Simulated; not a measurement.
# H_i (6-fold void) (+1) in a 96-atom cell of LaNbO4 (I4_1/a)

Aim: the structure, spin and electronic states of H_i (6-fold void) in LaNbO4 (I4_1/a) with charge +1. The model is a cell of 96 host atoms with 1 H put in.

Main program and level: unnamed code; plane-wave PAW DFT, LDA; relaxation and single points of a defect supercell at fixed charge in a uniform background.

## Step 1: The starting structure

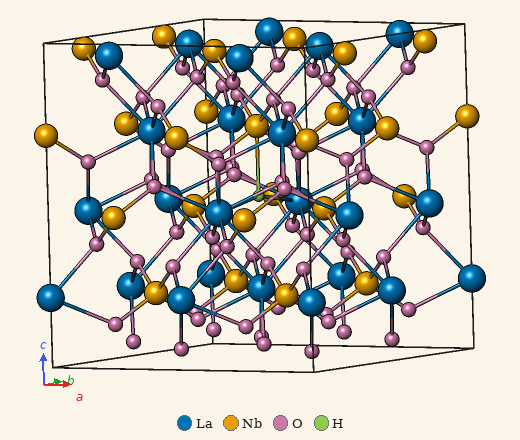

Start, viewed slightly off an axis; lanthanum blue, niobium orange, oxygen pink, hydrogen green. Some periodic images of atoms are drawn too.

The cell holds 97 atoms: 16 La, 16 Nb, 64 O and 1 H. Its edges and angles: a = 10.654 Å, b = 10.654 Å, c = 11.315 Å, α = 90.0°, β = 90.0°, γ = 90.0°. It derives from LaNbO4 (space group I4_1/a). Nearest the centre at fractional (0.750, 0.750, 0.785): H97 at 0.00 Å, O82 at 2.12 Å, O87 at 2.12 Å, O84 at 2.16 Å, O85 at 2.16 Å, O96 at 2.26 Å, O89 at 2.26 Å, Nb78 at 2.44 Å. The cell carries charge +1.

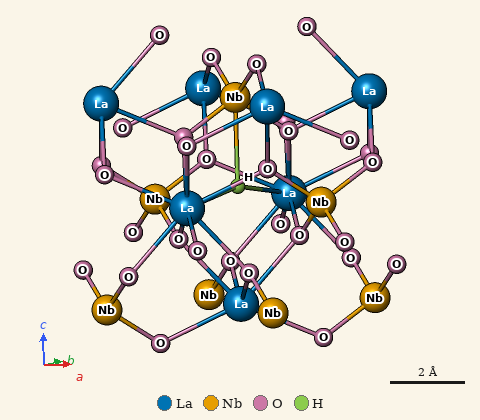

The atoms within 5 Å of the centre.

The host's dielectric constants go in as inputs: (4.92, 4.92, 4.71) for the electrons alone, (22.11, 22.11, 14.73) with the ions, computed on the host (DFPT, PBEsol, on the LDA cell), and a cell off the functional's own equilibrium shifts the ionic part.

The cell's shortest repeat is 10.7 Å.

## Step 2: Relaxing the atoms, LDA

Random displacements of about 0.03 Å break the site symmetry at the start, so that the relaxation can reach a distorted minimum if there is one. Forces are taken at the zone centre alone. The cell holds 1 electron fewer than the neutral one, with a uniform background that keeps it neutral on the whole.

The input, qp1.relax_smeared/input.yaml:

```yaml
crystal:
  lattice:
    - [5.3268258, 0.0, 0.0]
    - [0.0, 5.3268258, 0.0]
    - [0.0, 0.0, 11.31488609]
  atoms:
    - { symbol: La, position: [0.0, 0.0, 0.0] }
    - { symbol: La, position: [0.5, 0.5, 0.5] }
    - { symbol: La, position: [0.0, 0.5, 0.25] }
    - { symbol: La, position: [0.5, 0.0, 0.75] }
    - { symbol: Nb, position: [0.0, 0.0, 0.5] }
    - { symbol: Nb, position: [0.5, 0.5, 0.0] }
    - { symbol: Nb, position: [0.0, 0.5, 0.75] }
    - { symbol: Nb, position: [0.5, 0.0, 0.25] }
    - { symbol: O, position: [0.16910571, 0.24033365, 0.41124144] }
    - { symbol: O, position: [0.66910571, 0.74033365, 0.91124144] }
    - { symbol: O, position: [0.25966635, 0.16910571, 0.16124144] }
    - { symbol: O, position: [0.75966635, 0.66910571, 0.66124144] }
    - { symbol: O, position: [0.24033365, 0.33089429, 0.66124144] }
    - { symbol: O, position: [0.74033365, 0.83089429, 0.16124144] }
    - { symbol: O, position: [0.33089429, 0.25966635, 0.91124144] }
    - { symbol: O, position: [0.83089429, 0.75966635, 0.41124144] }
    - { symbol: O, position: [0.16910571, 0.74033365, 0.83875856] }
    - { symbol: O, position: [0.66910571, 0.24033365, 0.33875856] }
    - { symbol: O, position: [0.25966635, 0.66910571, 0.08875856] }
    - { symbol: O, position: [0.75966635, 0.16910571, 0.58875856] }
    - { symbol: O, position: [0.24033365, 0.83089429, 0.58875856] }
    - { symbol: O, position: [0.74033365, 0.33089429, 0.08875856] }
    - { symbol: O, position: [0.33089429, 0.75966635, 0.33875856] }
    - { symbol: O, position: [0.83089429, 0.25966635, 0.83875856] }
  supercell: [2, 2, 1]
  defects: [{ interstitial: { symbol: H, position: [0.75, 0.75, 0.784744] } }]
total_charge: 1
basis:
  ecutwfc: 420
  xc_grid: 2
hamiltonian:
  xc: lda
kpoints:
  mp_grid: { grid: [1, 1, 1] }
scf:
  occupations: { method: fermi_dirac, width: 0.01 }
  max_iter: 60
output:
  forces: true
  charged_corrections:
    epsilon: [4.92, 4.92, 4.71]
    static_epsilon: [22.11, 22.11, 14.73]
relax:
  f_tol: 0.01
  max_steps: 80
  random_displacement: { amplitude: 0.03, seed: 7 }
checkpoint:
  write: "../qp1.relax_smeared.run"
  compress: false
  write_wavefunctions: true
  write_every: 100000
```

The run is started by

```console
> dft run input.yaml --threads 4 --pin off --max-ram 7536MiB --backend cpu --events-out ev --progress --plain --runs-dir out
```

Numbers of over 12 decimals in the logs are rounded to 6 here.

Output:

```text
[... repeated set-up lines and file paths are left out, and long positions are rounded to six places ...]
Engine: dft, x86_64-unknown-linux-gnu
Pseudopotentials: kind: paw
Pseudopotential: La, paw, valence charge 11, recommended cutoff 420 eV (normal), La.paw
Pseudopotential: Nb, paw, valence charge 13, recommended cutoff 420 eV (normal), Nb.paw
Pseudopotential: O, paw, valence charge 6, recommended cutoff 420 eV (normal), O.paw
Pseudopotential: H, paw, valence charge 1, recommended cutoff 420 eV (normal), H.paw
Functional definition: SPW92
  exchange = slater_x
  correlation = pw_c
Crystal: 97 atoms, lattice volume = 1284.243 Å³
Basis set: ecut = 420 eV, 25065 PW (Γ), exchange–correlation on 144×144×160 points (8 copies of the dense FFT grid, shifted against one another)
Bands: 481, of which v1, the nominal top of the filled ones, is band 384 counted from 1 (383 counted from 0)
Symmetry: 1 space group operations
k-points: 1
Non-local potential: La, projectors of the file, l = 0: 3, l = 1: 2, l = 2: 2, l = 3: 3
Non-local potential: Nb, projectors of the file, l = 0: 3, l = 1: 2, l = 2: 2, l = 3: 1
Non-local potential: O, projectors of the file, l = 0: 2, l = 1: 2, l = 2: 1
Non-local potential: H, projectors of the file, l = 0: 2, l = 1: 1
PAW form: soft (Blöchl's): semilocal exchange-correlation on the pseudo side does not see the compensation charge
PAW frozen core: La, regenerated for the run's functional, and the local potential with it (the file was generated under x = pbe(κ = 0.804, μ = 0.219515), c = pbe(β = 0.066725))
PAW frozen core: Nb, regenerated for the run's functional, and the local potential with it (the file was generated under x = pbe(κ = 0.804, μ = 0.219515), c = pbe(β = 0.066725))
PAW frozen core: O, regenerated for the run's functional, and the local potential with it (the file was generated under x = pbe(κ = 0.804, μ = 0.219515), c = pbe(β = 0.066725))
PAW one-centre angular grid: La, 590 points (default); XC on 64 Gauss nodes
PAW one-centre angular grid: Nb, 590 points (default); XC on 64 Gauss nodes
PAW one-centre angular grid: O, 110 points (default); XC on 64 Gauss nodes
PAW one-centre angular grid: H, 110 points (default); XC on 64 Gauss nodes
Initial density: superposition of atomic densities (neutral atoms scaled as one to the charged cell's electrons: chi_scale 0, normalization atom), corrected by the library's trained network
Initial wavefunctions: pseudopotential atomic-orbital guess
Functional: x = slater, c = lda
SCF iter   1: F=—  HF=-204006.921440 eV  |F-HF|=—  |Δ(HF+E_count)|=         —  Δρ=1.88e-2  dr2=6.01e0  ethr=1.77e-3  ⟨swp⟩=6.0  Hψ=1884  notcnv=0  defer=75
preconditioner: auto → Resta (q_TF=auto, 2.504 Å⁻¹)  ε∞=5.8  [insulator: Δε(μ)=2.502 eV  Ē_g=11.611 eV  σ=0.010 eV  W_gap=1.00  n_scr=356 (ndim 8)  ℏωp=25.5 eV  f_vac=0.024  D(μ)=0.00/eV (n_scr^D=0)  ε∞_Penn≈5.8]
SCF iter   2: F=—  HF=-204005.659212 eV  |F-HF|=—  |Δ(HF+E_count)|=    1.26e0  Δρ=7.81e-3  dr2=9.68e-1  ethr=7.83e-4  ⟨swp⟩=3.0  Hψ=755  notcnv=0  defer=90
SCF iter   3: F=—  HF=-204005.464786 eV  |F-HF|=—  |Δ(HF+E_count)|=   1.94e-1  Δρ=3.26e-3  dr2=2.22e-1  ethr=1.26e-4  ⟨swp⟩=3.0  Hψ=597  notcnv=0  defer=90
SCF iter   4: F=—  HF=-204005.406700 eV  |F-HF|=—  |Δ(HF+E_count)|=   5.81e-2  Δρ=1.02e-3  dr2=1.25e-2  ethr=2.89e-5  ⟨swp⟩=4.0  Hψ=761  notcnv=0  defer=90
SCF iter   5: F=—  HF=-204005.405003 eV  |F-HF|=—  |Δ(HF+E_count)|=   1.70e-3  Δρ=7.44e-4  dr2=7.26e-3  ethr=1.62e-6  ⟨swp⟩=3.0  Hψ=706  notcnv=0  defer=90
SCF iter   6: F=—  HF=-204005.403621 eV  |F-HF|=—  |Δ(HF+E_count)|=   1.38e-3  Δρ=1.84e-4  dr2=5.87e-4  ethr=9.45e-7  ⟨swp⟩=2.0  Hψ=697  notcnv=0  defer=90
SCF iter   7: F=—  HF=-204005.404430 eV  |F-HF|=—  |Δ(HF+E_count)|=   8.09e-4  Δρ=9.79e-5  dr2=1.55e-4  ethr=7.64e-8  ⟨swp⟩=2.0  Hψ=786  notcnv=0  defer=90
SCF iter   8: F=—  HF=-204005.404411 eV  |F-HF|=—  |Δ(HF+E_count)|=   1.90e-5  Δρ=5.13e-5  dr2=3.92e-5  ethr=2.01e-8  ⟨swp⟩=2.0  Hψ=695  notcnv=0  defer=90
SCF iter   9: F=-204005.404404 eV  HF=-204005.404404 eV  |F-HF|=1.87e-7  |Δ(HF+E_count)|=   7.04e-6  Δρ=1.12e-5  dr2=1.67e-6  ethr=3.26e-10  ⟨swp⟩=4.0  Hψ=1961  notcnv=0
SCF 1 converged in 9 iterations: F = -204005.404404 eV  dr2 = 1.67e-6
  greatest PAW one-centre occupation: 0.998 electrons in one spin orbital (limit 2), on the Nb atom at site 30 (counted from 0), in its partial waves of l = 0
relax step   1: F+E_penalty+E_count = -204005.40440363 eV  Δ(F+E_penalty+E_count) = +0.000e0 eV  max|allowed force component| = 2.903e0 eV/Å  Δτ_max = 0.0000 Å  (9 SCF iters, dr2 threshold 2.50e-6 eV, accepted)
[... the SCF cycles and remarks between the steps are left out from here to the last step ...]
relax step   2: F+E_penalty+E_count = -204006.28653385 eV  Δ(F+E_penalty+E_count) = -8.821e-1 eV  max|allowed force component| = 1.613e0 eV/Å  Δτ_max = 0.1948 Å  (7 SCF iters, dr2 threshold 1.00e-4 eV, accepted)
relax step   3: F+E_penalty+E_count = -204006.78448152 eV  Δ(F+E_penalty+E_count) = -4.979e-1 eV  max|allowed force component| = 6.036e-1 eV/Å  Δτ_max = 0.1120 Å  (6 SCF iters, dr2 threshold 1.00e-4 eV, accepted)
relax step   4: F+E_penalty+E_count = -204007.21510099 eV  Δ(F+E_penalty+E_count) = -4.306e-1 eV  max|allowed force component| = 1.253e0 eV/Å  Δτ_max = 0.1953 Å  (6 SCF iters, dr2 threshold 5.10e-5 eV, accepted)
relax step   5: F+E_penalty+E_count = -204007.82900202 eV  Δ(F+E_penalty+E_count) = -6.139e-1 eV  max|allowed force component| = 1.699e0 eV/Å  Δτ_max = 0.1913 Å  (5 SCF iters, dr2 threshold 1.00e-4 eV, accepted)
relax step   6: F+E_penalty+E_count = -204008.55527325 eV  Δ(F+E_penalty+E_count) = -7.263e-1 eV  max|allowed force component| = 1.446e0 eV/Å  Δτ_max = 0.1936 Å  (6 SCF iters, dr2 threshold 1.00e-4 eV, accepted)
relax step   7: F+E_penalty+E_count = -204008.95543364 eV  Δ(F+E_penalty+E_count) = -4.002e-1 eV  max|allowed force component| = 1.220e0 eV/Å  Δτ_max = 0.1943 Å  (6 SCF iters, dr2 threshold 1.00e-4 eV, accepted)
relax step   8: F+E_penalty+E_count = -204009.14863145 eV  Δ(F+E_penalty+E_count) = -1.932e-1 eV  max|allowed force component| = 3.363e-1 eV/Å  Δτ_max = 0.1487 Å  (5 SCF iters, dr2 threshold 1.00e-4 eV, accepted)
relax step   9: F+E_penalty+E_count = -204009.19427366 eV  Δ(F+E_penalty+E_count) = -4.564e-2 eV  max|allowed force component| = 5.854e-1 eV/Å  Δτ_max = 0.1555 Å  (7 SCF iters, dr2 threshold 8.60e-6 eV, accepted)
relax step  10: F+E_penalty+E_count = -204009.23860711 eV  Δ(F+E_penalty+E_count) = -4.433e-2 eV  max|allowed force component| = 2.767e-1 eV/Å  Δτ_max = 0.0583 Å  (5 SCF iters, dr2 threshold 2.61e-5 eV, accepted)
[...]
relax step  21: F+E_penalty+E_count = -204009.40163216 eV  Δ(F+E_penalty+E_count) = -9.474e-3 eV  max|allowed force component| = 1.067e-1 eV/Å  Δτ_max = 0.0972 Å  (7 SCF iters, dr2 threshold 1.43e-6 eV, accepted)
relax step  22: F+E_penalty+E_count = -204009.40567215 eV  Δ(F+E_penalty+E_count) = -4.040e-3 eV  max|allowed force component| = 1.020e-1 eV/Å  Δτ_max = 0.0524 Å  (6 SCF iters, dr2 threshold 1.36e-6 eV, accepted)
relax step  23: F+E_penalty+E_count = -204009.40781781 eV  Δ(F+E_penalty+E_count) = -2.146e-3 eV  max|allowed force component| = 4.102e-2 eV/Å  Δτ_max = 0.0197 Å  (5 SCF iters, dr2 threshold 9.52e-6 eV, accepted)
relax step  24: F+E_penalty+E_count = -204009.40961260 eV  Δ(F+E_penalty+E_count) = -1.795e-3 eV  max|allowed force component| = 2.962e-2 eV/Å  Δτ_max = 0.0136 Å  (7 SCF iters, dr2 threshold 2.72e-7 eV, accepted)
relax step  25: F+E_penalty+E_count = -204009.41084267 eV  Δ(F+E_penalty+E_count) = -1.230e-3 eV  max|allowed force component| = 2.370e-2 eV/Å  Δτ_max = 0.0129 Å  (7 SCF iters, dr2 threshold 1.42e-7 eV, accepted)
relax step  26: F+E_penalty+E_count = -204009.41188482 eV  Δ(F+E_penalty+E_count) = -1.042e-3 eV  max|allowed force component| = 2.237e-2 eV/Å  Δτ_max = 0.0129 Å  (7 SCF iters, dr2 threshold 2.93e-7 eV, accepted)
relax step  27: F+E_penalty+E_count = -204009.41282335 eV  Δ(F+E_penalty+E_count) = -9.385e-4 eV  max|allowed force component| = 3.120e-2 eV/Å  Δτ_max = 0.0147 Å  (7 SCF iters, dr2 threshold 3.20e-7 eV, accepted)
relax step  28: F+E_penalty+E_count = -204009.41287527 eV  Δ(F+E_penalty+E_count) = -5.192e-5 eV  max|allowed force component| = 1.112e-1 eV/Å  Δτ_max = 0.0252 Å  (7 SCF iters, dr2 threshold 8.67e-7 eV, accepted)
relax step  29: F+E_penalty+E_count = -204009.41429236 eV  Δ(F+E_penalty+E_count) = -1.417e-3 eV  max|allowed force component| = 3.738e-2 eV/Å  Δτ_max = 0.0135 Å  (4 SCF iters, dr2 threshold 1.24e-5 eV, accepted)
relax step  30: F+E_penalty+E_count = -204009.41372311 eV  Δ(F+E_penalty+E_count) = +5.692e-4 eV  max|allowed force component| = 3.867e-2 eV/Å  Δτ_max = 0.0248 Å  (7 SCF iters, dr2 threshold 1.58e-7 eV, rejected (line search))
relax step  31: F+E_penalty+E_count = -204009.41467492 eV  Δ(F+E_penalty+E_count) = -3.826e-4 eV  max|allowed force component| = 1.567e-2 eV/Å  Δτ_max = 0.0098 Å  (7 SCF iters, accepted)
relax step  32: F+E_penalty+E_count = -204009.41470267 eV  Δ(F+E_penalty+E_count) = -2.775e-5 eV  max|allowed force component| = 4.430e-2 eV/Å  Δτ_max = 0.0107 Å  (7 SCF iters, accepted)
relax step  33: F+E_penalty+E_count = -204009.41487150 eV  Δ(F+E_penalty+E_count) = -1.688e-4 eV  max|allowed force component| = 1.568e-2 eV/Å  Δτ_max = 0.0065 Å  (5 SCF iters, dr2 threshold 3.45e-7 eV, accepted)
SCF iter   1: F=—  HF=-204009.414037 eV  |F-HF|=—  |Δ(HF+E_count)|=         —  Δρ=6.50e-5  dr2=3.45e-5  ethr=3.42e-8  ⟨swp⟩=4.0  Hψ=1148  notcnv=0  defer=91
SCF iter   2: F=—  HF=-204009.414910 eV  |F-HF|=—  |Δ(HF+E_count)|=   8.73e-4  Δρ=3.25e-5  dr2=7.69e-6  ethr=4.49e-9  ⟨swp⟩=2.0  Hψ=858  notcnv=0  defer=91
SCF iter   3: F=—  HF=-204009.414908 eV  |F-HF|=—  |Δ(HF+E_count)|=   1.43e-6  Δρ=1.58e-5  dr2=2.54e-6  ethr=1.00e-9  ⟨swp⟩=2.0  Hψ=694  notcnv=0  defer=91
SCF iter   4: F=—  HF=-204009.414908 eV  |F-HF|=—  |Δ(HF+E_count)|=   5.17e-7  Δρ=2.82e-6  dr2=1.14e-7  ethr=3.31e-10  ⟨swp⟩=2.0  Hψ=694  notcnv=0  defer=91
SCF iter   5: F=-204009.414908 eV  HF=-204009.414908 eV  |F-HF|=2.23e-8  |Δ(HF+E_count)|=   1.22e-8  Δρ=1.61e-6  dr2=3.15e-8  ethr=1.30e-11  ⟨swp⟩=4.0  Hψ=1619  notcnv=0
SCF 34 converged in 5 iterations: F = -204009.414908 eV  dr2 = 3.15e-8
relax step  34: F+E_penalty+E_count = -204009.41490783 eV  Δ(F+E_penalty+E_count) = -3.632e-5 eV  max|allowed force component| = 4.737e-3 eV/Å  Δτ_max = 0.0016 Å  (5 SCF iters, accepted)
NSCF: frozen V_eff on 1 k-points
the band table was solved once a step of the walk had ended and its energy, with any forces and stress, was formed, with the checks that follow a solve (2036 applications of the Hamiltonian). They found nothing against the state; [...]
SCF converged after 5 iterations
Free energy (F): -204009.414908 eV
Harris-Foulkes:  -204009.414908 eV  (|F-HF|=2.23e-8)
Internal energy: -204009.414908 eV  (E = F + TS)
E sigma→0 (E₀):  -204009.414908 eV
Fermi energy:    10.961695 eV
--- Per-component energies (eV) ---
  E_band       = -2654.356293
  E_kinetic    = 20602.199461
  E_local      = -42067.839642  (includes V_loc(G=0)·N_el)
  E_nonlocal   = 6725.040967
  E_hartree    = 14523.920115
  E_xc         = -9672.246247
  E_vxc        = -11762.367342  (∫ρ·V_xc dr)
  E_paw        = -140753.936981  (= ΣΔE_a)
  E_vpaw       = -5199.389070  (= ΣTr[D̂ρ^β])
  E_aug_tail   = 0.158943  (compensation charges beyond the density's cutoff)
  E_ewald      = -53384.889070
  E_core_change = 18.177546  (= ΣΔE_core)
  E_smearing   = -0.000000  (= −TS)
  E_closure    = 0.000000  (closes the sum)
  E_deformation_potential = 19.457752  (in the stress; not in F)
  Σ components = -204009.414908   (vs F -204009.414908, Δ=0.00e0)
--- Forces (eV/Å), atoms counted from 1 ---
  atom   1  La     0.00028017     0.00029219     0.00095433
  atom   2  La     0.00012401    -0.00033062     0.00124326
  [... 49 atoms left out ...]
  atom  52  La    -0.00016211     0.00294589     0.00099079
  [... 23 atoms left out ...]
  atom  76  La    -0.00083937    -0.00044417     0.00131613
  [... 1 atom left out ...]
  atom  78  Nb    -0.00064884     0.00125076     0.00188749
  [... 3 atoms left out ...]
  atom  82  O     -0.00041249    -0.00134963     0.00013203
  [... 1 atom left out ...]
  atom  84  O     -0.00458393    -0.00378545     0.00193619
  atom  85  O     -0.00018090    -0.00118777    -0.00214391
  [... 1 atom left out ...]
  atom  87  O      0.00113640     0.00077771    -0.00070857
  [... 1 atom left out ...]
  atom  89  O      0.00100739     0.00174577     0.00046756
  [... 6 atoms left out ...]
  atom  96  O      0.00104295    -0.00057708    -0.00018287
  atom  97  H      0.00454284     0.00473704    -0.00240093
  max |Σ_I F_I| component: 4.16e-5 eV/Å
--- Charged-cell corrections in eV (Makov–Payne, q = +1.000 e, ε = [22.110, 22.110, 14.730]) ---
  F (periodic)     = -204009.414908  (uncorrected; the corrections below are reported, never added to it)
  E_corr1          = +0.094943  (monopole, q²α_M/2ε̄L, of the cell on which ε is isotropic)
  F Makov-Payne    = -204009.319965  (F + E_corr1; no measured alignment; for a localised charge, not one spread in a band: unchecked)
  no potential alignment in this run, which stands beside a crystal: run the host's input off dft write-host-input, and read the two finished runs by dft place-levels (neither reads a slab, a wire or a sheet, whose cell leaves a vacuum)
--- Band table (eV) ---
  k-point 0: bands = ["-45.1491", "-44.7588", "-44.7538", "-44.7428", [... 473 left out ...] "14.7628", "14.7654", "14.7725", "14.7826"]
--- Relaxed structure (34 steps of the walk, 31 accepted, 0 SCFs on fresh bases) ---
  F+E_penalty+E_count = -204009.41490783 eV   max|allowed force component| = 4.737e-3 eV/Å
  atoms:
    - { symbol: La, position: [-0.001047, -0.002214, 0.002934] }
    - { symbol: La, position: [0.249200, 0.250315, 0.500614] }
    [... 49 atoms left out ...]
    - { symbol: La, position: [0.746501, 0.005461, 0.754809] }
    [... 23 atoms left out ...]
    - { symbol: La, position: [0.753125, 0.493307, 0.750627] }
    [... 1 atom left out ...]
    - { symbol: Nb, position: [0.748868, 0.749776, 0.012363] }
    [... 3 atoms left out ...]
    - { symbol: O, position: [0.828930, 0.867442, 0.918583] }
    [... 1 atom left out ...]
    - { symbol: O, position: [0.863111, 0.809718, 0.684724] }
    - { symbol: O, position: [0.639346, 0.674550, 0.671108] }
    [... 1 atom left out ...]
    - { symbol: O, position: [0.669752, 0.634507, 0.914803] }
    [... 1 atom left out ...]
    - { symbol: O, position: [0.576230, 0.877835, 0.835603] }
    [... 6 atoms left out ...]
    - { symbol: O, position: [0.919261, 0.619694, 0.837080] }
    - { symbol: H, position: [0.792257, 0.758249, 0.716435] }
```

The job ended after 3.8 min (4 threads of Intel Xeon 6975P-C (Granite Rapids), shared host; peak memory 2.1 GiB; 14 min of CPU time).

(Continued in part 2 of 2.)

[Logs are printed without paths, hosts, clocks, repeated set-up lines and the standing remarks that a program may print on its own settings, such as how far it seeks lower states.]

[Hosts, paths, dates, database ids (printed as entryN), source tags and the programs' standing remarks are cut or masked in the printed files.]

[A defect's name tells the site on which it was built; relaxed atoms can leave that site.]

[For some hosts the program warned that the k-mesh of the response run may be too coarse for force constants and the static dielectric constant; such warnings are not shown here.]
